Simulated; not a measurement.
# AlAg2: from a guess to a relaxed structure

Where does this trial cell of AlAg2 go when cell and atoms are let free?

Method: DFT PBE, scalar-relativistic, plane waves, PAW.

### Step 1. The system as given

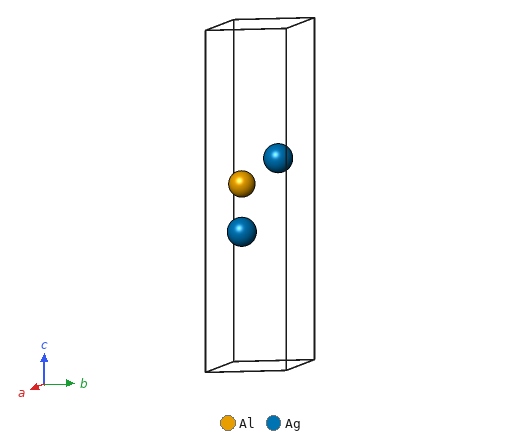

The starting structure, seen slightly off an axis (aluminium amber, silver blue).

As a file:

```cif
data_structure
_symmetry_space_group_name_H-M 'P3m1'
_symmetry_Int_Tables_number 156
_cell_length_a 4.2758
_cell_length_b 4.2758
_cell_length_c 18.0000
_cell_angle_alpha 90.000
_cell_angle_beta 90.000
_cell_angle_gamma 120.000
_cell_volume 284.99
loop_
_atom_site_label
_atom_site_type_symbol
_atom_site_symmetry_multiplicity
_atom_site_Wyckoff_symbol
_atom_site_fract_x
_atom_site_fract_y
_atom_site_fract_z
_atom_site_occupancy
Al1 Al 1 a 0.00000 0.00000 0.53862 1
Ag1 Ag 1 a 0.00000 0.00000 0.39862 1
Ag2 Ag 1 c 0.66667 0.33333 0.60138 1
```

A structure generator made this guess: species swapped into a sheet modelled on a layer of MnTe2, with Al on the Mn sites and Ag on the Te sites. Lengths come from tabulated atomic sizes and are only a guess.

It is a sheet, periodic along a and b, with vacuum along c; volumes and pressures of the box carry no meaning, and space groups named for it are those of the box.

### Step 2. The guess as it stands, on a coarse mesh

Contents of input.yaml:

```yaml
crystal:
  lattice:
    - [4.27577857, 0.0, 0.0]
    - [-2.13788879, 3.70293259, 0.0]
    - [0.0, 0.0, 18.0]
  atoms:
    - { symbol: Al, position: [0.66666667, 0.33333333, 0.53862298] }
    - { symbol: Ag, position: [0.66666667, 0.33333333, 0.39862347] }
    - { symbol: Ag, position: [0.33333333, 0.66666667, 0.60137653] }
  periodic: [true, true, false]
basis:
  ecutwfc: 420
kpoints:
  mp_grid: { grid: [6, 6, 1] }
hamiltonian:
  xc: pbe
scf:
  occupations: { method: gaussian, width: 0.1 }
  lower_state_search: "off"
output:
  forces: true
  stress: true
  eigenvalues: true
```

On the command line:

```sh
> dft run input.yaml --threads 1 --pin off --max-ram 2560MiB --backend cpu --events-out ev --progress --plain --runs-dir out
```

Output, shortened:

```text
[...]
SCF converged after 10 iterations
Free energy (F): -15715.793429 eV
[...]
E sigma→0 (E₀):  -15715.782315 eV
Entropy (-TS):   -0.022229 eV (-7.410 meV/atom)
Fermi energy:    -3.920655 eV
[...]
--- Forces (eV/Å), atoms counted from 1 ---
  atom   1  Al    -0.00000000    -0.00000000     0.11847547
  atom   2  Ag    -0.00000000     0.00000000     0.33608710
  atom   3  Ag     0.00000000     0.00000000    -0.45450137
[...]
--- 2D stress c σ (N/m, compression-positive) ---
       -2.612897      -0.000000       0.000000
        0.000000      -2.612897       0.000000
        0.000000       0.000000       0.000000
  P = ½ c Tr σ = -2.6129 N/m
--- Band table (eV; the first three rows and the last of 7) ---
  k-point 0: bands = ["-95.7494", "-94.9747", "-59.2448", "-59.2448", "-59.1876", "-58.6096", "-58.4031", "-58.4031", "-9.9209", "-8.3640", "-8.3640", "-8.2142", "-8.0173", "-8.0173", "-7.5990", "-7.3892", "-7.3892", "-7.2109", "-7.2109", "-5.9031", "-3.5119", "-1.2106 (-1.2107°)", [...]
  ° read free of the cell's end (the report's vacuum.weakly_bound_levels)
```

Run time: 20 s. Hardware: 1 thread of Intel Xeon at 2.50GHz (Skylake/Cascade Lake), shared host; peak memory 0.53 GiB.

Read-out: largest force 0.45 eV/Å, gap on this mesh none (metal). A cheap, loose relaxation comes first.

### Step 3. Coarse relaxation

Edit input.yaml of step 2 so:

```diff
@@ -23 +23,6 @@
   eigenvalues: true
+relax:
+  adjacent_minimum: "off"
+  f_tol: 0.04
+  max_steps: 70
+  cell: { stress_2d_tol: 0.16 }
```

On the command line:

```sh
> dft run input.yaml --threads 1 --pin off --max-ram 2560MiB --backend cpu --events-out ev --progress --plain --runs-dir out
```

Output:

```text
Warning: crystal.periodic: the lattice vector that does not repeat stood 0.000° off the slab's normal, 18.000 Å along it as the deck builds it. The run solves the slab on a vector along the normal, 31.099 Å long, with every atom where it was (on the deck's vector they left 14.35 Å outside them, and the widest stretch free of ions among them is 2.52 Å). A fractional position that the run reports is one of the run's cell, which starts as this one, and not of the deck's: it goes into a deck with that cell's vectors. The slab on that cell runs as it stands in a deck that lists each atom with its symbol and moment, types crystal.periodic and leaves out crystal.checkpoint, crystal.saddle_side, crystal.structure_sha256, crystal.space_group, crystal.setting, crystal.reduce_to_primitive, crystal.supercell, crystal.defects and each atom's wyckoff. Where those keys changed the vectors of the plane, lay the indices of each lattice_plane and lattice_line anew on these rows. Along the normal they count this vector already. An outside_sphere can name other atoms there (type this run's as sites). In the order of the run's atom list the slab is: crystal.lattice: [[4.27577857, 0.0, 0.0], [-2.13788879, 3.70293259, 0.0], [0.0, -0.0, 31.099110160000002]]; position: [0.6666666700000001, 0.33333333, 0.31175212377845085]; position: [0.6666666700000001, 0.33333333, 0.23072114999704543]; position: [0.33333333, 0.6666666699999999, 0.34807354565157117];
Warning: the atoms were moved onto the symmetric positions of the space group found under crystal.symmetry.tolerance 1.0e-5 (fractional; no operation is sought that the atoms, as they stand in a round, miss by more than twice it, and no atom is moved by as much as it), and the run uses the moved positions. Before a round's move an operation carried an atom to 5.70e-8 Å from where it should land, the largest such distance. Atom 0 (counting from 0) moved farthest, by 2.47e-8 Å; the longest move in fractions of the cell, of whichever atom, is 4.7e-4 of the tolerance, in 1 round. To run the atoms as typed, lower crystal.symmetry.tolerance until the operations that they miss are no longer found, or set crystal.symmetry.detect: false (a key that needs symmetry detection or time reversal refuses this as the deck is read). The cell that the run holds for the slab and the positions used, fractions of it, in the order of the run's atom list, to be typed as slab_cell_height_set says: crystal.lattice: [[4.275778412627551, -2.85788383326444e-7, 0.0], [-2.1378889588137753, 3.7029328691827526, 0.0], [0.0, 0.0, 31.099110160000002]]; position: [0.6666666666666666, 0.3333333333333333, 0.31175212377845085]; position: [0.6666666666666666, 0.3333333333333333, 0.23072114999704543]; position: [0.3333333333333333, 0.6666666666666667, 0.34807354565157117]; The lattice was moved too: crystal.lattice misses the space group found at crystal.symmetry.tolerance 1.0e-5 in a digit that the deck types, which is why this is a warning: making the lattice exact moves one of its numbers by a whole unit of that number's last typed decimal, or more. The operation that it misses by the most changes a squared length by the fraction 2.67e-7. The run uses the lattice that is a stretch of the typed one, with no rotation, onto the one that keeps every operation to a double's rounding (on a very oblique basis the stretch itself rounds by more); the deck's lattice vector that moved farthest moved by 3.26e-7 Å. To run the lattice as typed, set crystal.symmetry.tolerance under 6.17e-9, the least fraction by which an operation that the lattice misses changes a squared length (the same key also sets how far an atom may lie from its image, so lowering it can lose operations that the atoms keep only within it), or set crystal.symmetry.detect: false, as for the atoms. crystal.lattice made exact, in Å and degrees: [[4.275778412627551, -2.85788383326444e-7, 0.0], [-2.1378889588137753, 3.7029328691827526, 0.0], [0.0, 0.0, 31.099110160000002]]. It is of the cell that the run set for the slab: pasted over the deck's crystal.lattice together with the atoms' positions on it (this notice's atoms.positions_frac where the atoms moved, else slab_cell_height_set's deck.positions_frac) it runs the same cell (given as lengths and angles, that cell in the form's own orientation, a rigid turn of the misfit's size from the one run here, for which a checkpoint.post_process_only pass over this run's state can be refused: where this run relaxes nothing, give such a pass this deck's own crystal.lattice, as typed; behind a relaxation, as crystal.lattice, the state's own cell, identity.cell in its checkpoint.json), and a matrix so pasted ends this notice, except on a very skew basis of the lattice, where the rounding of the pasted numbers themselves can read as a misfit: the cell is then moved again, and that move is told again. The lattice as run is in this notice's lattice.as_run_ang field (Run.prep()["deck_notices"] in Python, the deck_notice line of an events file, deck_notices of dft run --dry-run=json, or deck_notices in record.json in the deck's checkpoint.write directory).
Warning: RAYON_NUM_THREADS=1 ignored (pool sized by the plan → 1); use --threads N
crystal.periodic: the lattice vector that does not repeat stood 0.000° off the slab's normal, 18.000 Å along it as the deck builds it. The run solves the slab on a vector along the normal, 31.099 Å long, with every atom where it was (on the deck's vector they left 14.35 Å outside them, and the widest stretch free of ions among them is 2.52 Å). A fractional position that the run reports is one of the run's cell, which starts as this one, and not of the deck's: it goes into a deck with that cell's vectors. The slab on that cell runs as it stands in a deck that lists each atom with its symbol and moment, types crystal.periodic and leaves out crystal.checkpoint, crystal.saddle_side, crystal.structure_sha256, crystal.space_group, crystal.setting, crystal.reduce_to_primitive, crystal.supercell, crystal.defects and each atom's wyckoff. Where those keys changed the vectors of the plane, lay the indices of each lattice_plane and lattice_line anew on these rows. Along the normal they count this vector already. An outside_sphere can name other atoms there (type this run's as sites). In the order of the run's atom list the slab is: crystal.lattice: [[4.27577857, 0.0, 0.0], [-2.13788879, 3.70293259, 0.0], [0.0, -0.0, 31.099110160000002]]; position: [0.6666666700000001, 0.33333333, 0.31175212377845085]; position: [0.6666666700000001, 0.33333333, 0.23072114999704543]; position: [0.33333333, 0.6666666699999999, 0.34807354565157117];
Engine: dft, x86_64-unknown-linux-gnu
Pseudopotentials: kind: paw
Pseudopotential: Al, paw, valence charge 3, recommended cutoff 420 eV (normal), Al.paw
Pseudopotential: Ag, paw, valence charge 19, recommended cutoff 420 eV (normal), Ag.paw
Functional definition: PBE
  parameter kappa = 0.804
  parameter beta = 0.06672455060314922
  exchange = pbe_x(kappa = kappa, mu = beta*pi^2/3)
  correlation = pbe_c(beta = beta)
Crystal: 3 atoms, lattice volume = 492.390 Å³
Basis set: ecut = 420 eV, 9553 PW (Γ), exchange–correlation on 60×60×432 points (8 copies of the dense FFT grid, shifted against one another)
Bands: 25, of which v1, the nominal top of the filled ones, is band 21 counted from 1 (20 counted from 0)
Symmetry: 6 space group operations
Space group: P3m1 (ITA 156), of the structure as read, at distance tolerance 7.9e-5 Å
k-points: 7 of 36 (time reversal used)
Non-local potential: Al, projectors of the file, l = 0: 2, l = 1: 2, l = 2: 1
Non-local potential: Ag, projectors of the file, l = 0: 3, l = 1: 2, l = 2: 2, l = 3: 1
PAW form: soft (Blöchl's): semilocal exchange-correlation on the pseudo side does not see the compensation charge
PAW one-centre angular grid: Al, 110 points (default); XC on 64 Gauss nodes
PAW one-centre angular grid: Ag, 590 points (default); XC on 64 Gauss nodes
Initial density: superposition of atomic densities (neutral atoms: chi_scale 0, normalization atom), corrected by the library's trained network
Initial wavefunctions: pseudopotential atomic-orbital guess
Functional: x = pbe(κ = 0.804, μ = 0.2195149727645171), c = pbe(β = 0.06672455060314922)
SCF iter   1: F=—  HF=-15715.814188 eV  |F-HF|=—  |Δ(HF+E_count)|=         —  Δρ=1.85e-3  dr2=2.79e-1  ethr=1.77e-3  ⟨swp⟩=9.7  Hψ=988  notcnv=0
preconditioner: auto → LDOS  [metal: Δε(μ)=0.121 eV  Ē_g=6.101 eV  σ=0.100 eV  W_gap=0.46  n_scr=58 (ndim 8)  ℏωp=8.4 eV  f_vac=0.760  D(μ)=2.92/eV (n_scr^D=10)  β→1.0]
SCF iter   2: F=—  HF=-15715.796467 eV  |F-HF|=—  |Δ(HF+E_count)|=   1.77e-2  Δρ=1.59e-3  dr2=2.29e-2  ethr=6.79e-4  ⟨swp⟩=3.0  Hψ=336  notcnv=0  defer=2
SCF iter   3: F=—  HF=-15715.795657 eV  |F-HF|=—  |Δ(HF+E_count)|=   8.10e-4  Δρ=1.02e-3  dr2=1.45e-2  ethr=5.57e-5  ⟨swp⟩=3.4  Hψ=389  notcnv=0  defer=2
SCF iter   4: F=—  HF=-15715.793539 eV  |F-HF|=—  |Δ(HF+E_count)|=   2.12e-3  Δρ=2.49e-4  dr2=4.38e-4  ethr=3.55e-5  ⟨swp⟩=2.1  Hψ=260  notcnv=0  defer=2
SCF iter   5: F=—  HF=-15715.793567 eV  |F-HF|=—  |Δ(HF+E_count)|=   2.73e-5  Δρ=1.65e-4  dr2=1.34e-4  ethr=1.07e-6  ⟨swp⟩=2.9  Hψ=360  notcnv=0  defer=2
SCF iter   6: F=—  HF=-15715.793573 eV  |F-HF|=—  |Δ(HF+E_count)|=   6.82e-6  Δρ=4.65e-5  dr2=3.12e-5  ethr=3.27e-7  ⟨swp⟩=3.1  Hψ=336  notcnv=0  defer=2
SCF iter   7: F=—  HF=-15715.793426 eV  |F-HF|=—  |Δ(HF+E_count)|=   1.47e-4  Δρ=2.30e-5  dr2=4.21e-6  ethr=7.61e-8  ⟨swp⟩=2.1  Hψ=251  notcnv=0  defer=2
SCF iter   8: F=—  HF=-15715.793428 eV  |F-HF|=—  |Δ(HF+E_count)|=   1.91e-6  Δρ=1.22e-5  dr2=1.95e-6  ethr=1.03e-8  ⟨swp⟩=2.6  Hψ=304  notcnv=0  defer=2
SCF iter   9: F=—  HF=-15715.793429 eV  |F-HF|=—  |Δ(HF+E_count)|=   8.07e-7  Δρ=4.38e-6  dr2=2.54e-7  ethr=4.77e-9  ⟨swp⟩=2.0  Hψ=249  notcnv=0  defer=2
SCF iter  10: F=-15715.793429 eV  HF=-15715.793429 eV  |F-HF|=9.68e-8  |Δ(HF+E_count)|=   1.14e-7  Δρ=2.57e-6  dr2=5.03e-8  ethr=2.44e-10  ⟨swp⟩=12.4  Hψ=888  notcnv=0
SCF 1 converged in 10 iterations: F = -15715.793429 eV  dr2 = 5.03e-8
relax step   1: F+E_penalty+E_count = -15715.79342929 eV  Δ(F+E_penalty+E_count) = +0.000e0 eV  max|allowed force component| = 4.545e-1 eV/Å  Δτ_max = 0.0000 Å  P = -2.613 N/m  Ω = 492.390 Å³  fix = [c, alpha, beta]  reactions: c -0.000 N/m  (10 SCF iters, dr2 threshold 1.00e-7 eV, accepted)
[... from here on, the SCF cycles and remarks between the steps are left out ...]
relax step   2: F+E_penalty+E_count = -15715.95774507 eV  Δ(F+E_penalty+E_count) = -1.643e-1 eV  max|allowed force component| = 4.515e-2 eV/Å  Δτ_max = 0.1183 Å  P = -1.786 N/m  Ω = 467.041 Å³  energy of the carried Pulay correction = +1.037e-3 eV  fix = [c, alpha, beta]  reactions: c -0.000 N/m  (10 SCF iters, dr2 threshold 3.00e-7 eV, accepted)
relax step   3: F+E_penalty+E_count = -15716.03541405 eV  Δ(F+E_penalty+E_count) = -7.767e-2 eV  max|allowed force component| = 6.947e-1 eV/Å  Δτ_max = 0.0234 Å  P = +0.052 N/m  Ω = 422.581 Å³  energy of the carried Pulay correction = +2.994e-3 eV  fix = [c, alpha, beta]  reactions: c +0.000 N/m  (11 SCF iters, dr2 threshold 3.00e-7 eV, accepted)
relax step   4: F+E_penalty+E_count = -15716.14393912 eV  Δ(F+E_penalty+E_count) = -1.085e-1 eV  max|allowed force component| = 6.336e-1 eV/Å  Δτ_max = 0.0912 Å  P = -0.616 N/m  Ω = 400.606 Å³  energy of the carried Pulay correction = +4.034e-3 eV  fix = [c, alpha, beta]  reactions: c -0.000 N/m  (9 SCF iters, dr2 threshold 3.00e-7 eV, accepted)
relax step   5: F+E_penalty+E_count = -15716.31469599 eV  Δ(F+E_penalty+E_count) = -1.708e-1 eV  max|allowed force component| = 1.974e-1 eV/Å  Δτ_max = 0.1940 Å  P = -2.773 N/m  Ω = 382.024 Å³  energy of the carried Pulay correction = +4.954e-3 eV  fix = [c, alpha, beta]  reactions: c -0.000 N/m  (11 SCF iters, dr2 threshold 3.00e-7 eV, accepted)
relax step   6: F+E_penalty+E_count = -15716.61601434 eV  Δ(F+E_penalty+E_count) = -3.013e-1 eV  max|allowed force component| = 1.439e-1 eV/Å  Δτ_max = 0.1544 Å  P = -3.822 N/m  Ω = 340.492 Å³  energy of the carried Pulay correction = +7.159e-3 eV  fix = [c, alpha, beta]  reactions: c -0.000 N/m  (8 SCF iters, dr2 threshold 3.00e-7 eV, accepted)
relax step   7: F+E_penalty+E_count = -15716.90170112 eV  Δ(F+E_penalty+E_count) = -2.857e-1 eV  max|allowed force component| = 1.510e-1 eV/Å  Δτ_max = 0.1418 Å  P = -3.637 N/m  Ω = 301.417 Å³  energy of the carried Pulay correction = +9.444e-3 eV  fix = [c, alpha, beta]  reactions: c -0.000 N/m  (9 SCF iters, dr2 threshold 3.00e-7 eV, accepted)
relax step   8: F+E_penalty+E_count = -15717.15177519 eV  Δ(F+E_penalty+E_count) = -2.501e-1 eV  max|allowed force component| = 3.011e-1 eV/Å  Δτ_max = 0.0727 Å  P = -3.231 N/m  Ω = 265.040 Å³  energy of the carried Pulay correction = +1.178e-2 eV  fix = [c, alpha, beta]  reactions: c -0.000 N/m  (13 SCF iters, dr2 threshold 3.00e-7 eV, accepted)
relax step   9: F+E_penalty+E_count = -15717.41538703 eV  Δ(F+E_penalty+E_count) = -2.636e-1 eV  max|allowed force component| = 5.580e-1 eV/Å  Δτ_max = 0.1489 Å  P = -1.990 N/m  Ω = 230.981 Å³  energy of the carried Pulay correction = +1.416e-2 eV  fix = [c, alpha, beta]  reactions: c -0.000 N/m  (12 SCF iters, dr2 threshold 3.00e-7 eV, accepted)
relax step  10: F+E_penalty+E_count = -15717.55957544 eV  Δ(F+E_penalty+E_count) = -1.442e-1 eV  max|allowed force component| = 4.004e-1 eV/Å  Δτ_max = 0.1946 Å  P = +2.960 N/m  Ω = 208.299 Å³  energy of the carried Pulay correction = +1.586e-2 eV  fix = [c, alpha, beta]  reactions: c +0.000 N/m  (13 SCF iters, dr2 threshold 3.00e-7 eV, accepted)
Step failed. What follows is not a result of the run: it is the report of the last solve that finished, which converged after 13 SCF iterations.
Free energy (F): -15717.559575 eV
Harris-Foulkes:  -15717.559575 eV  (|F-HF|=4.19e-8)
Internal energy: -15717.531272 eV  (E = F + TS)
E sigma→0 (E₀):  -15717.545424 eV
Entropy (-TS):   -0.028304 eV (-9.435 meV/atom)
Fermi energy:    -4.507552 eV
--- Per-component energies (eV) ---
  E_band       = -1339.446225
  E_kinetic    = 1078.176151
  E_local      = -119677.837613  (includes V_loc(G=0)·N_el)
  E_nonlocal   = 169.041192
  E_hartree    = 59207.917121
  E_xc         = -409.385421
  E_vxc        = -498.574275  (∫ρ·V_xc dr)
  E_paw        = -8270.723346  (= ΣΔE_a)
  E_vpaw       = -826.060973  (= ΣTr[D̂ρ^β])
  E_aug_tail   = 0.000062  (compensation charges beyond the density's cutoff)
  E_ewald      = 52185.280582
  E_smearing   = -0.028304  (= −TS)
  E_closure    = -0.000000  (closes the sum)
  Σ components = -15717.559575   (vs F -15717.559575, Δ=0.00e0)
--- Forces (eV/Å), atoms counted from 1 ---
  atom   1  Al     0.00000000     0.00000000     0.17245204
  atom   2  Ag    -0.00000000    -0.00000000    -0.40038587
  atom   3  Ag    -0.00000000     0.00000000     0.22784937
  max |Σ_I F_I| component: 8.45e-5 eV/Å
--- 2D stress c σ (N/m, compression-positive) ---
        2.922108      -0.000000      -0.000000
        0.000000       2.922108       0.000000
       -0.000000       0.000000       0.000000
  P = ½ c Tr σ = 2.9221 N/m
--- Band table (eV; the first three rows and the last of 7) ---
  k-point 0: bands = ["-96.9046", "-96.8446", "-60.3978", "-60.3131", "-60.2649", "-60.2649", "-60.2162", "-60.2162", "-14.3106", "-11.5614", "-11.2075", "-10.0759", "-9.5242", "-9.5242", "-9.5024", "-9.5024", "-8.3205", "-8.3205", "-8.2916", "-8.2916", "-7.5554", "-5.5649", "-2.3688", "-0.2836", "0.0717"]
[... 3 lines left out ...]
  the weakly bound empty levels are not read free of the cell's end (walk_step)
End of that report.
Error: this geometry's ions and any external_charges that add to its thickness leave 10.22 Å inside the cut of a slab, less than keeps its energies, forces and levels apart from the length of the vector that does not repeat. The run stands on 31.1 Å: of a walk, start a new run from the last geometry that it wrote, on the cell written with it and without its state (checkpoint.read): that run sets the vector longer where half of it is under 11.4 Å longer than that thickness; else type it 34.5 Å high, and each fraction along it times the written length over the new; of a band, list its images (neb.initial_path)
```

Wall time 4 min (1 thread of Intel Xeon at 2.50GHz (Skylake/Cascade Lake), shared host); peak memory 0.57 GiB.

The run ended with an error.

[end of part 1 of 4]
